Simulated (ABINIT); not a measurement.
## AsO: optical-spectrum calculation (part 1 of 2)

- system: AsO (2 atoms in the cell)
- method: Kohn-Sham DFT of a periodic cell, PBEsol, PseudoDojo NC SR PBEsol v0.4.1 standard, no spin polarisation (ABINIT 10.8.3)

The structure was made by swapping elements on the sites of another compound; it need not be a known phase.

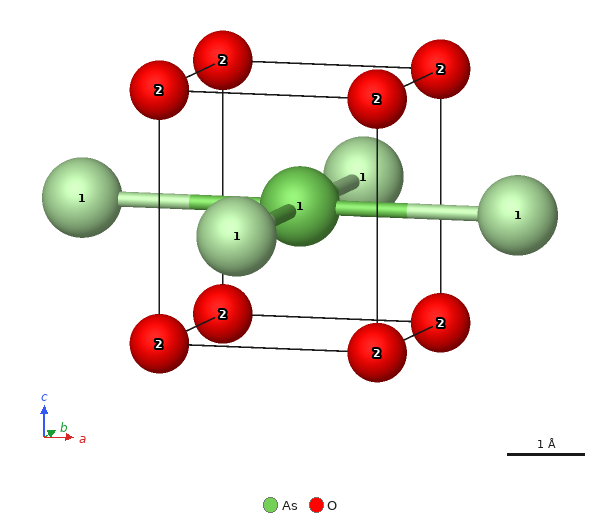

*The structure (ball-and-stick view of the cell of the calculation, seen slightly off an axis; neighbours outside the cell are drawn fainter; atoms are numbered from 1 in the order of the input). An atom can appear more than once, as a periodic image.*

Summary

| quantity | value |
| --- | --- |
| outcome | converged |
| space group (tolerance 0.01 Å) | Cmmm (65) |
| electrons treated | 21 |
| free energy | −3328.0007 eV |
| Fermi energy | 4.196 eV |
| gap on the k-point mesh | none (metallic) |
| pressure | −23.68 GPa |
| largest force (length of the vector) | under 0.001 eV/Å |
| hardware | 1 thread of Arm Neoverse V1, 24 GiB of memory available, shared host |
| wall time | 4.9 min |
| peak memory | 0.67 GiB |

Notes

Points of doubt noted for this run: no intraband term. The cell holds an odd number of electrons but the run has no spin polarisation, so a band is left half filled. The cell is under a tension of 24 GPa at this level, so it is not at its equilibrium volume.

Input file
```
# Datasets
ndtset 3

# Pseudopotentials
pp_dirpath "./"
pseudos "As.upf, O.upf"

# Structure
acell 5.6509573079 5.6509573079 6.3643776992
rprim
     0.7044681145    -0.7097356379     0.0000000000
     0.7044681145     0.7097356379     0.0000000000
     0.0000000000     0.0000000000     1.0000000000
ntypat 2
znucl 33 8
natom 2
typat 1 2
chkprim 0
chksymtnons 0
tolsym 1.0e-6
xred
            1/2            1/2            1/2
            0.0            0.0            0.0

# Plane-wave basis
ecut 38.0

# k points
ngkpt 10 10 8
nshiftk 1
shiftk 0.0 0.0 0.0
istwfk *1

# Exchange and correlation
ixc -116133

# Bands and occupations
occopt 3
tsmear 0.05 eV

# SCF cycle
nstep 80

# Output
iomode 3
prteig 0
prtebands 0

# Dataset 1: ground state
nband1 15
tolvrs1 1.0e-12
prtden1 1
prtwf1 0
kptopt1 1

# Dataset 2: empty bands at fixed density
iscf2 -3
getden2 1
nband2 20
nbdbuf2 4
tolwfr2 1.0e-12
nstep2 120
prtden2 0
kptopt2 1

# Dataset 3: wave functions and velocity matrix elements in the full zone
optdriver3 8
wfk_task3 "wfk_optics_fullbz"
getwfk3 2
nband3 16
kptopt3 1
prtevk3 1
inclvkb3 2
```

File optic.abi
```
&FILES
 ddkfile_1 = 'runo_DS3_1_EVK.nc',
 ddkfile_2 = 'runo_DS3_2_EVK.nc',
 ddkfile_3 = 'runo_DS3_3_EVK.nc',
 wfkfile = 'runo_DS3_WFK.nc'
/
&PARAMETERS
 broadening = 0.007350,
 domega = 0.002,
 maxomega = 0.8,
 scissor = 0.000000,
 tolerance = 0.002
/
&COMPUTATIONS
 num_lin_comp = 3,
 lin_comp = 11,22,33,
 num_nonlin_comp = 0
/
```

Launch command:
```bash
abinit run.abi > log 2>&1
optic optic.abi > optic.log 2>&1
```

What the program printed
```
.Version 10.8.3 of ABINIT
 DATASET    1 : space group Cm m m (# 65); Bravais oC (1-face-center ortho.)
================================================================================
 Values of the parameters that define the memory need for DATASET  1.
     intxc =       0    ionmov =       0      iscf =       7    lmnmax =       6
     lnmax =       6     mgfft =      36  mpssoang =       3    mqgrid =    3001
     natom =       2  nloc_mem =       1    nspden =       1   nspinor =       1
    nsppol =       1      nsym =       8    n1xccc =    2501    ntypat =       2
    occopt =       3   xclevel =       2
       mpw =        2292          nfft =       36864          nkpt =         155
================================================================================
================================================================================

 DATASET    2 : space group Cm m m (# 65); Bravais oC (1-face-center ortho.)
================================================================================
 Values of the parameters that define the memory need for DATASET  2.
     intxc =       0    ionmov =       0      iscf =      -3    lmnmax =       6
     lnmax =       6     mgfft =      36  mpssoang =       3    mqgrid =    3001
     natom =       2  nloc_mem =       1    nspden =       1   nspinor =       1
    nsppol =       1      nsym =       8    n1xccc =    2501    ntypat =       2
    occopt =       3   xclevel =       2
       mpw =        2292          nfft =       36864          nkpt =         155
================================================================================
================================================================================

 DATASET    3 : space group Cm m m (# 65); Bravais oC (1-face-center ortho.)
================================================================================
 Values of the parameters that define the memory need for DATASET  3.
     intxc =       0    ionmov =       0      iscf =       7    lmnmax =       6
     lnmax =       6     mgfft =      36  mpssoang =       3    mqgrid =    3001
     natom =       2  nloc_mem =       1    nspden =       1   nspinor =       1
    nsppol =       1      nsym =       8    n1xccc =    2501    ntypat =       2
    occopt =       3   xclevel =       2
       mpw =        2292          nfft =       36864          nkpt =         155
================================================================================
================================================================================

--------------------------------------------------------------------------------
------------- Echo of variables that govern the present computation ------------
--------------------------------------------------------------------------------
 -outvars: echo values of preprocessed input variables --------
            acell      5.6509573079E+00  5.6509573079E+00  6.3643776992E+00 Bohr
              amu      7.49215900E+01  1.59994000E+01
          chkprim           0
      chksymtnons           0
             ecut      3.80000000E+01 Hartree
           getden1          0
           getden2          1
           getden3          0
           getwfk1          0
           getwfk2          0
           getwfk3          2
             iscf1          7
             iscf2         -3
             iscf3          7
                       outvar_i_n : Printing only first  50 k-points.
              ixc     -116133
           jdtset        1    2    3
                       outvar_i_n : Printing only first  50 k-points.
         kptrlatt       10    0    0      0   10    0      0    0    8
          kptrlen      5.09150216E+01
            natom           2
            nband1         15
            nband2         20
            nband3         16
           nbdbuf1          0
           nbdbuf2          4
           nbdbuf3          0
           ndtset           3
            ngfft          32      32      36
             nkpt         155
            nstep1         80
            nstep2        120
            nstep3         80
             nsym           8
           ntypat           2
                       prtocc : prtvol=0, do not print more k-points.
                       prtocc : prtvol=0, do not print more k-points.
                       prtocc : prtvol=0, do not print more k-points.
           occopt           3
        optdriver1          0
        optdriver2          0
        optdriver3          8
           prtden1          1
           prtden2          0
           prtden3          1
        prtebands           0
           prteig           0
           prtevk1          0
           prtevk2          0
           prtevk3          1
            prtwf1          0
            prtwf2          1
            prtwf3          1
            rprim      7.0446811450E-01 -7.0973563790E-01  0.0000000000E+00
                       7.0446811450E-01  7.0973563790E-01  0.0000000000E+00
                       0.0000000000E+00  0.0000000000E+00  1.0000000000E+00
          spgroup          65
           tolsym      1.00000000E-06
           tolvrs1     1.00000000E-12
           tolvrs2     0.00000000E+00
           tolvrs3     0.00000000E+00
           tolwfr1     0.00000000E+00
           tolwfr2     1.00000000E-12
           tolwfr3     0.00000000E+00
           tsmear      1.83746611E-03 Hartree
            typat      1  2
         wfk_task1          0
         wfk_task2          0
         wfk_task3          7
                       outvars : Printing only first  50 k-points.
           xangst      2.1066117387E+00  0.0000000000E+00  1.6839418189E+00
                       0.0000000000E+00  0.0000000000E+00  0.0000000000E+00
            xcart      3.9809192398E+00  0.0000000000E+00  3.1821888496E+00
                       0.0000000000E+00  0.0000000000E+00  0.0000000000E+00
             xred      5.0000000000E-01  5.0000000000E-01  5.0000000000E-01
                       0.0000000000E+00  0.0000000000E+00  0.0000000000E+00
            znucl       33.00000    8.00000

================================================================================

 chkinp: Checking input parameters for consistency, jdtset=   1.

 chkinp: Checking input parameters for consistency, jdtset=   2.

 chkinp: Checking input parameters for consistency, jdtset=   3.

================================================================================
== DATASET  1 ==================================================================

--- !DatasetInfo
iteration_state: {dtset: 1, }
dimensions: {natom: 2, nkpt: 155, mband: 15, nsppol: 1, nspinor: 1, nspden: 1, mpw: 2292, }
cutoff_energies: {ecut:  38.0, pawecutdg:  -1.0, }
electrons: {nelect:   2.10000000E+01, charge:   0.00000000E+00, occopt:   3.00000000E+00, tsmear:   1.83746611E-03, }
meta: {optdriver: 0, ionmov: 0, optcell: 0, iscf: 7, paral_kgb: 0, }
...

 Real(R)+Recip(G) space primitive vectors, cartesian coordinates (Bohr,Bohr^-1):
 R(1)=  3.9809192 -4.0106858  0.0000000  G(1)=  0.1255991 -0.1246670  0.0000000
 R(2)=  3.9809192  4.0106858  0.0000000  G(2)=  0.1255991  0.1246670  0.0000000
 R(3)=  0.0000000  0.0000000  6.3643777  G(3)=  0.0000000  0.0000000  0.1571246
 Unit cell volume ucvol=  2.0323006E+02 bohr^3
 Angles (23,13,12)=  9.00000000E+01  9.00000000E+01  9.04268203E+01 degrees

 getcut: wavevector=  0.0000  0.0000  0.0000  ngfft=  32  32  36
         ecut(hartree)=     38.000   => boxcut(ratio)=   2.03840

--- Pseudopotential description ------------------------------------------------
- pspini: atom type   1  psp file is ./As.upf
  33.00000  15.00000  180301                  znucl, zion, pspdat
12 -116133 2 -1 1342                          pspcod,pspxc,lmax,lloc,mmax
     nproj     2     2     2

- pspini: atom type   2  psp file is ./O.upf
   8.00000   6.00000  180301                  znucl, zion, pspdat
12 -116133 2 -1 936                           pspcod,pspxc,lmax,lloc,mmax
     nproj     2     2     1

   7.35433750E+02                                ecore*ucvol(ha*bohr**3)
--------------------------------------------------------------------------------

================================================================================

--- !BeginCycle
iteration_state: {dtset: 1, }
solver: {iscf: 7, nstep: 80, nline: 4, wfoptalg: 0, }
tolerances: {tolvrs: 1.00E-12, }
...

     iter   Etot(hartree)      deltaE(h)  residm     vres2
 ETOT  1  -121.64197614074    -1.216E+02 1.168E+00 8.692E+02
 ETOT  2  -120.49786120363     1.144E+00 5.713E-02 6.124E+03
 ETOT  3  -122.27963947316    -1.782E+00 2.281E-02 8.790E+01
 ETOT  4  -122.29583027162    -1.619E-02 5.229E-02 2.812E+01
 ETOT  5  -122.29884339708    -3.013E-03 3.618E-03 9.039E+00
 ETOT  6  -122.30163776910    -2.794E-03 3.939E-03 5.818E-01
 ETOT  7  -122.30176678687    -1.290E-04 2.203E-03 3.304E-03
 ETOT  8  -122.30176794573    -1.159E-06 2.255E-03 6.888E-04
 ETOT  9  -122.30176824535    -2.996E-07 9.114E-04 4.270E-05
 ETOT 10  -122.30176825498    -9.626E-09 1.353E-03 6.854E-07
 ETOT 11  -122.30176825530    -3.236E-10 3.238E-04 6.365E-10
 ETOT 12  -122.30176825530     1.350E-12 5.623E-04 4.100E-12
 ETOT 13  -122.30176825530    -6.537E-13 1.093E-04 6.239E-14

 At SCF step   13       vres2   =  6.24E-14 < tolvrs=  1.00E-12 =>converged.

 Cartesian components of stress tensor (hartree/bohr^3)
  sigma(1 1)=  7.52887593E-04  sigma(3 2)=  0.00000000E+00
  sigma(2 2)=  7.33153475E-04  sigma(3 1)=  0.00000000E+00
  sigma(3 3)=  9.29035944E-04  sigma(2 1)=  0.00000000E+00
```
